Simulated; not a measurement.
# Na: phonon dispersion

Na in the cubic space group Im3̄m, a = 4.206 Å. The phonons were computed with PBE from force constants that density-functional perturbation theory gave on 6 × 6 × 6 wavevectors (a plane-wave cutoff of 1034 eV and 12 × 12 × 12 k-points).

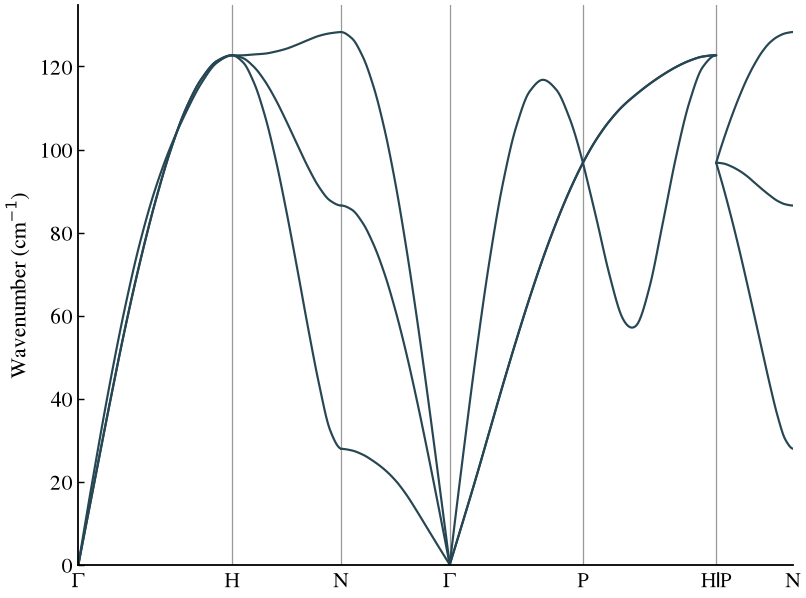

There is one atom in the primitive cell, so all three branches are acoustic. On the lines shown the spectrum ends at 128 cm⁻¹, at N. Along Γ–P, for example, the two lowest branches coincide: they are the transverse acoustic pair, which reaches 96.8 cm⁻¹ at P. The slopes of the acoustic branches next to Γ give speeds of sound towards H of 2.4 km/s for the two transverse waves and 2.8 km/s for the longitudinal one.

| point | frequencies (cm⁻¹) |
| --- | --- |
| Γ | 0.0 (3×) |
| H | 123 (3×) |
| N | 27.9, 86.5, 128 |
| P | 96.8 (3×) |

Cost of the run (DFPT phonons and electron-phonon coupling, PBE, Na, 1 atom, k-mesh 12×12×12, cutoff 1034 eV, q-mesh 6×6×6): 3.5 min of wall time on 16 threads of Arm Neoverse V2, shared host.
